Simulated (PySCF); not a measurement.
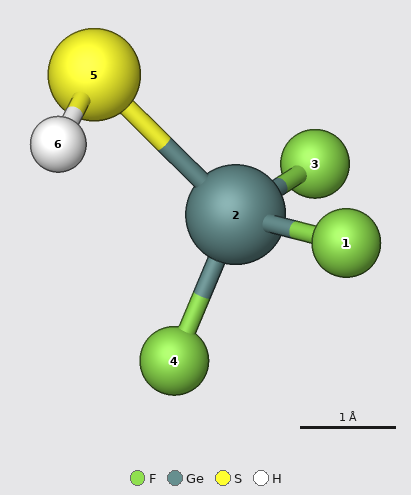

Figure 1. The structure as given in the input (ball-and-stick view, seen at a tilt; atoms are numbered from 1 in the order of the input). Sticks mark near contacts. Bond lengths as drawn: F–Ge 1.71 Å, Ge–S 2.17 Å and H–S 1.35 Å.

Property calculation, with input and output: GeHSF3

GeHSF3, SMILES [F][Ge]([F])([F])[SH], computed with r2SCAN/ANO-RCC-VDZ, RKS, sfX2C (PySCF 2.14.0).

The geometry comes from this level: PBE0-D4/def2-TZVP.

Input file (job.py):
```python
import numpy
from pyscf import gto, scf, dft, lo

mol = gto.M(
    atom='''
F     -1.488159    -1.991771     2.383134
Ge     0.465817    -0.738694     0.140596
F      3.483899    -1.526899     0.947698
F     -0.253223    -2.358000    -2.556988
S      0.174989     3.327430    -0.226767
H     -2.303765     3.166992    -0.775355
''',
    basis='ano-rcc-vdz',
    charge=0,
    max_memory=1860,
    verbose=4,
    unit='bohr',
)

myscf = dft.RKS(mol)
myscf.xc = 'r2scan'
myscf = myscf.x2c()
myscf.grids.level = 4
myscf.conv_tol = 1e-10
myscf.kernel()
if not myscf.converged:
    myscf = myscf.newton().run(myscf.mo_coeff, myscf.mo_occ)

e_tot = myscf.e_tot
print('E(%s) = %.9f' % ('R2SCAN', e_tot))
myscf.analyze()
quad = myscf.quad_moment()
occ = myscf.mo_coeff[:, myscf.mo_occ > 0]
iaos = lo.vec_lowdin(lo.iao.iao(mol, occ), myscf.get_ovlp())
c = iaos.T @ myscf.get_ovlp() @ occ
pop_iao, q_iao = scf.hf.mulliken_pop(lo.iao.reference_mol(mol), (c * myscf.mo_occ[myscf.mo_occ > 0]) @ c.T, numpy.eye(c.shape[0]), verbose=0)
print('IAO charges', numpy.round(q_iao, 4))
```

Command:
```bash
OMP_NUM_THREADS=1 python job.py
```

Log:
```
PySCF version 2.14.0

[INPUT] num. atoms = 6
[INPUT] num. electrons = 76
[INPUT] charge = 0
[INPUT] spin (= nelec alpha-beta = 2S) = 0
[INPUT] symmetry False subgroup None
[INPUT] Mole.unit = bohr
[INPUT] Symbol           X                Y                Z      unit          X                Y                Z       unit  Magmom
[INPUT]  1 F     -0.787499829025  -1.053999822571   1.261100203369 AA   -1.488159000000  -1.991771000000   2.383134000000 Bohr   0.0
[INPUT]  2 Ge     0.246499740859  -0.390900030643   0.074400199147 AA    0.465817000000  -0.738694000000   0.140596000000 Bohr   0.0
[INPUT]  3 F      1.843599955947  -0.808000154177   0.501500184434 AA    3.483899000000  -1.526899000000   0.947698000000 Bohr   0.0
[INPUT]  4 F     -0.133999840881  -1.247799863349  -1.353099778196 AA   -0.253223000000  -2.358000000000  -2.556988000000 Bohr   0.0
[INPUT]  5 S      0.092600190962   1.760800126932  -0.119999928589 AA    0.174989000000   3.327430000000  -0.226767000000 Bohr   0.0
[INPUT]  6 H     -1.219099937315   1.675899993566  -0.410300196373 AA   -2.303765000000   3.166992000000  -0.775355000000 Bohr   0.0

nuclear repulsion = 527.784828020558
number of shells = 12
number of NR pGTOs = 310
number of NR cGTOs = 64
basis = ano-rcc-vdz
ecp = {}

******** <class 'pyscf.x2c.sfx2c1e.sfX2C1eRKS'> ********
method = sfX2C1eRKS
initial guess = minao
damping factor = 0
level_shift factor = 0
DIIS = <class 'pyscf.scf.diis.CDIIS'>
diis_start_cycle = 1
diis_space = 8
diis_damp = 0
SCF conv_tol = 1e-10
SCF conv_tol_grad = None
SCF max_cycles = 50
direct_scf = True
direct_scf_tol = 1e-13
XC library pyscf.dft.libxc version 7.0.0
    S. Lehtola, C. Steigemann, M. J.T. Oliveira, and M. A.L. Marques.,  SoftwareX 7, 1–5 (2018)
XC functionals = r2scan
    J. W. Furness, A. D. Kaplan, J. Ning, J. P. Perdew, and J. Sun.,  J. Phys. Chem. Lett. 11, 8208-8215 (2020)
    J. W. Furness, A. D. Kaplan, J. Ning, J. P. Perdew, and J. Sun.,  J. Phys. Chem. Lett. 11, 9248-9248 (2020)
    J. W. Furness, A. D. Kaplan, J. Ning, J. P. Perdew, and J. Sun.,  J. Phys. Chem. Lett. 11, 8208-8215 (2020)
    J. W. Furness, A. D. Kaplan, J. Ning, J. P. Perdew, and J. Sun.,  J. Phys. Chem. Lett. 11, 9248-9248 (2020)
radial grids:
    Treutler-Ahlrichs [JCP 102, 346 (1995); DOI:10.1063/1.469408] (M4) radial grids

becke partition: Becke, JCP 88, 2547 (1988); DOI:10.1063/1.454033
pruning grids: <function nwchem_prune>
grids dens level: 4
symmetrized grids: False
atomic radii adjust function: <function treutler_atomic_radii_adjust>
small_rho_cutoff = 0

******** <class 'pyscf.x2c.sfx2c1e.SpinFreeX2CHelper'> ********
approx = 1e
xuncontract = 1
Set gradient conv threshold to 1e-05
Initial guess from minao.
tot grids = 161096
init E= -2799.03593421111
  HOMO = -0.299374053175444  LUMO = -0.0946832966391256  gap/eV = 5.56992
cycle= 1 E= -2798.25727629788  delta_E= 0.779  |g|= 0.951  |ddm|= 3.06
  HOMO = -0.259807748595912  LUMO = -0.100911744264958  gap/eV = 4.32378
cycle= 2 E= -2797.66686166876  delta_E= 0.59  |g|= 2.04  |ddm|= 2.64
  HOMO = -0.289042322130844  LUMO = -0.13228767997817  gap/eV = 4.26551
cycle= 3 E= -2798.45761817725  delta_E= -0.791  |g|= 0.163  |ddm|= 1.76
  HOMO = -0.317418679300481  LUMO = -0.12939481053197  gap/eV = 5.11639
cycle= 4 E= -2798.46731957632  delta_E= -0.0097  |g|= 0.0621  |ddm|= 0.456
  HOMO = -0.308781194224702  LUMO = -0.127184836698108  gap/eV = 4.94149
cycle= 5 E= -2798.4684338819  delta_E= -0.00111  |g|= 0.0111  |ddm|= 0.0924
  HOMO = -0.308980886693801  LUMO = -0.127566320089501  gap/eV = 4.93654
cycle= 6 E= -2798.46845265534  delta_E= -1.88e-05  |g|= 0.0051  |ddm|= 0.012
  HOMO = -0.309076755248477  LUMO = -0.127863342788975  gap/eV = 4.93107
cycle= 7 E= -2798.46845779295  delta_E= -5.14e-06  |g|= 0.000667  |ddm|= 0.00518
  HOMO = -0.308970307952981  LUMO = -0.127769221134429  gap/eV = 4.93073
cycle= 8 E= -2798.46845791623  delta_E= -1.23e-07  |g|= 8.24e-05  |ddm|= 0.00102
  HOMO = -0.308977771015356  LUMO = -0.127777398994672  gap/eV = 4.93071
cycle= 9 E= -2798.46845791896  delta_E= -2.73e-09  |g|= 1.91e-05  |ddm|= 0.000229
  HOMO = -0.308980761075397  LUMO = -0.127777646365137  gap/eV = 4.93079
cycle= 10 E= -2798.46845791907  delta_E= -1.13e-10  |g|= 1.48e-05  |ddm|= 5.21e-05
  HOMO = -0.308981034823179  LUMO = -0.127777655924196  gap/eV = 4.93080
cycle= 11 E= -2798.46845791911  delta_E= -4.14e-11  |g|= 1.18e-06  |ddm|= 1.4e-05
  HOMO = -0.308980700061802  LUMO = -0.127777626428816  gap/eV = 4.93079
```

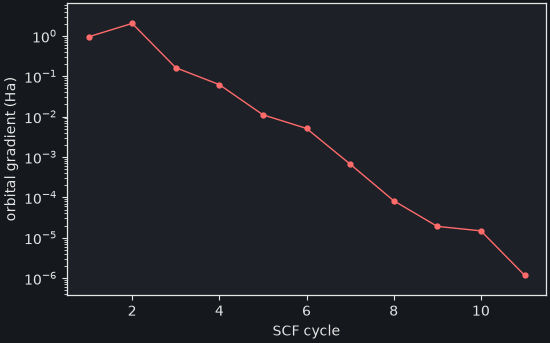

Figure 2. Convergence of the self-consistent field: orbital gradient against the SCF cycle. The residual comes down, with one marked jump up, by a factor of about 2, at step 2.

```
Extra cycle  E= -2798.46845791911  delta_E=    0  |g|= 2.18e-06  |ddm|= 5.72e-06
converged SCF energy = -2798.46845791911
E(R2SCAN) = -2798.468457919
**** SCF Summaries ****
Total Energy =                       -2798.468457919111188
Nuclear Repulsion Energy =             527.784828020558393
One-electron Energy =                -4942.649339019424588
Two-electron Energy =                 1616.396053079754893
Two-electron Coulomb Energy =         1754.342038916222464
DFT Exchange-Correlation Energy =     -137.945985836467543
HOMO-LUMO gap [eV] =                     4.930786784637664
**** MO energy ****
MO #1   energy= -403.61622514165   occ= 2
MO #2   energy= -88.8923895992386  occ= 2
MO #3   energy= -50.918188539811   occ= 2
MO #4   energy= -44.440084755581   occ= 2
MO #5   energy= -44.4399729919791  occ= 2
MO #6   energy= -44.4398904925692  occ= 2
MO #7   energy= -24.5409508123613  occ= 2
MO #8   energy= -24.5406915329765  occ= 2
MO #9   energy= -24.5404905810425  occ= 2
MO #10  energy= -7.97959041484706  occ= 2
MO #11  energy= -6.49420634792     occ= 2
MO #12  energy= -5.87900298713258  occ= 2
MO #13  energy= -5.87579686199102  occ= 2
MO #14  energy= -5.86611540384102  occ= 2
MO #15  energy= -4.49014668590736  occ= 2
MO #16  energy= -4.48942298659245  occ= 2
MO #17  energy= -4.48929725555273  occ= 2
MO #18  energy= -1.26499172734329  occ= 2
MO #19  energy= -1.26484741070068  occ= 2
MO #20  energy= -1.2439611244397   occ= 2
MO #21  energy= -1.22941085801342  occ= 2
MO #22  energy= -1.2293649729714   occ= 2
MO #23  energy= -1.19570527032492  occ= 2
MO #24  energy= -1.14745696259768  occ= 2
MO #25  energy= -1.14564569886585  occ= 2
MO #26  energy= -0.801528056602042 occ= 2
MO #27  energy= -0.593938969886974 occ= 2
MO #28  energy= -0.494026719719276 occ= 2
MO #29  energy= -0.482655469382943 occ= 2
MO #30  energy= -0.476735626567413 occ= 2
MO #31  energy= -0.431694817444418 occ= 2
MO #32  energy= -0.41875281409736  occ= 2
MO #33  energy= -0.418124146385314 occ= 2
MO #34  energy= -0.407436966593862 occ= 2
MO #35  energy= -0.406541533225374 occ= 2
MO #36  energy= -0.400381703642524 occ= 2
MO #37  energy= -0.373411447266724 occ= 2
MO #38  energy= -0.308980700061802 occ= 2
MO #39  energy= -0.127777626428816 occ= 0
MO #40  energy= -0.051996532383765 occ= 0
MO #41  energy= 0.00301489046068593 occ= 0
MO #42  energy= 0.0128928119031069 occ= 0
MO #43  energy= 0.0358596214398799 occ= 0
MO #44  energy= 0.200306809979558  occ= 0
MO #45  energy= 0.207799659891411  occ= 0
MO #46  energy= 0.227676918875888  occ= 0
MO #47  energy= 0.230777377489533  occ= 0
MO #48  energy= 0.350551508286996  occ= 0
MO #49  energy= 0.38895267359465   occ= 0
MO #50  energy= 0.396910081498617  occ= 0
MO #51  energy= 0.472233210013134  occ= 0
MO #52  energy= 0.48453614914344   occ= 0
MO #53  energy= 0.525434008059554  occ= 0
MO #54  energy= 0.590863715377361  occ= 0
MO #55  energy= 0.637565066707198  occ= 0
MO #56  energy= 0.642233033525413  occ= 0
MO #57  energy= 0.722703475089892  occ= 0
MO #58  energy= 0.728454561867117  occ= 0
MO #59  energy= 0.973294155090717  occ= 0
MO #60  energy= 0.983410510759846  occ= 0
MO #61  energy= 1.2443244772784    occ= 0
MO #62  energy= 1.69184474647782   occ= 0
MO #63  energy= 1.69854229057929   occ= 0
MO #64  energy= 2.07130817135867   occ= 0
 ** Mulliken pop on meta-lowdin orthogonal AOs  **
 ** Mulliken pop  **
pop of  0 F 1s            1.99998
pop of  0 F 2s            1.88586
pop of  0 F 3s            0.00303
pop of  0 F 2px           1.84253
pop of  0 F 2py           1.89645
pop of  0 F 2pz           1.81245
pop of  0 F 3px           0.00258
pop of  0 F 3py           0.00418
pop of  0 F 3pz           0.00216
pop of  1 Ge 1s           2.00000
pop of  1 Ge 2s           2.00000
pop of  1 Ge 3s           1.99972
pop of  1 Ge 4s           0.96280
pop of  1 Ge 5s           0.02346
pop of  1 Ge 2px          2.00000
pop of  1 Ge 2py          2.00000
pop of  1 Ge 2pz          2.00000
pop of  1 Ge 3px          1.99995
pop of  1 Ge 3py          1.99996
pop of  1 Ge 3pz          1.99996
pop of  1 Ge 4px          0.46012
pop of  1 Ge 4py          0.62129
pop of  1 Ge 4pz          0.49249
pop of  1 Ge 5px          0.01916
pop of  1 Ge 5py          0.01846
pop of  1 Ge 5pz          0.01889
pop of  1 Ge 3dxy         1.99963
pop of  1 Ge 3dyz         1.99951
pop of  1 Ge 3dz^2        1.99974
pop of  1 Ge 3dxz         1.99965
pop of  1 Ge 3dx2-y2      1.99964
pop of  2 F 1s            1.99998
pop of  2 F 2s            1.88286
pop of  2 F 3s            0.00274
pop of  2 F 2px           1.70837
pop of  2 F 2py           1.92442
pop of  2 F 2pz           1.91797
pop of  2 F 3px           0.00127
pop of  2 F 3py           0.00490
pop of  2 F 3pz           0.00314
pop of  3 F 1s            1.99998
pop of  3 F 2s            1.88586
pop of  3 F 3s            0.00303
pop of  3 F 2px           1.92073
pop of  3 F 2py           1.86940
pop of  3 F 2pz           1.76109
pop of  3 F 3px           0.00318
pop of  3 F 3py           0.00396
pop of  3 F 3pz           0.00179
pop of  4 S 1s            2.00000
pop of  4 S 2s            1.99992
pop of  4 S 3s            1.76438
pop of  4 S 4s            0.00408
pop of  4 S 2px           1.99992
pop of  4 S 2py           1.99990
pop of  4 S 2pz           1.99997
pop of  4 S 3px           1.24187
pop of  4 S 3py           1.28128
pop of  4 S 3pz           1.86294
pop of  4 S 4px           0.01741
pop of  4 S 4py           0.00798
pop of  4 S 4pz           0.00246
pop of  5 H 1s            0.84942
pop of  5 H 2s            0.01017
 ** Mulliken atomic charges  **
charge of    0F =     -0.44922
charge of    1Ge =      1.38557
charge of    2F =     -0.44565
charge of    3F =     -0.44902
charge of    4S =     -0.18210
charge of    5H =      0.14042
Dipole moment(X, Y, Z, Debye): -1.58433,  2.63666, -0.55538
Traceless quadrupole moment (Debye*A):

IAO charges [-0.4598  1.4232 -0.457  -0.4596 -0.183   0.1361]
```

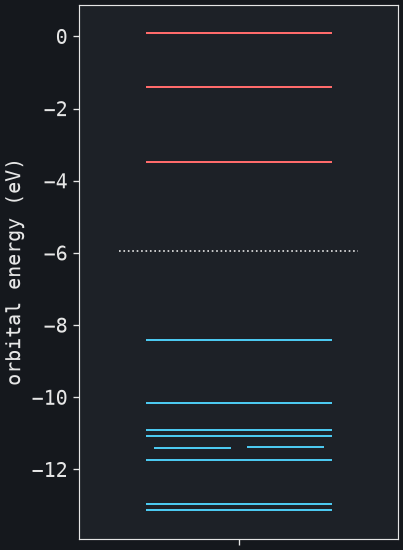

Figure 3. Orbital energies near the frontier; the dotted line parts filled from empty levels, and levels within 0.02 eV of each other stand side by side. Highest filled −8.41 eV, lowest empty −3.48 eV, 4.93 eV apart.

Key numbers:

| quantity | value |
| --- | --- |
| outcome | converged |
| total energy | −2798.468458 hartree |
| basis functions | 64 |
| HOMO | −8.41 eV |
| LUMO | −3.48 eV |
| dipole moment | 3.13 D |
| hardware | 1 thread of Arm Neoverse V1, 24 GiB of memory available, shared host |
| wall time | 29 s |
| peak memory | 0.37 GiB |
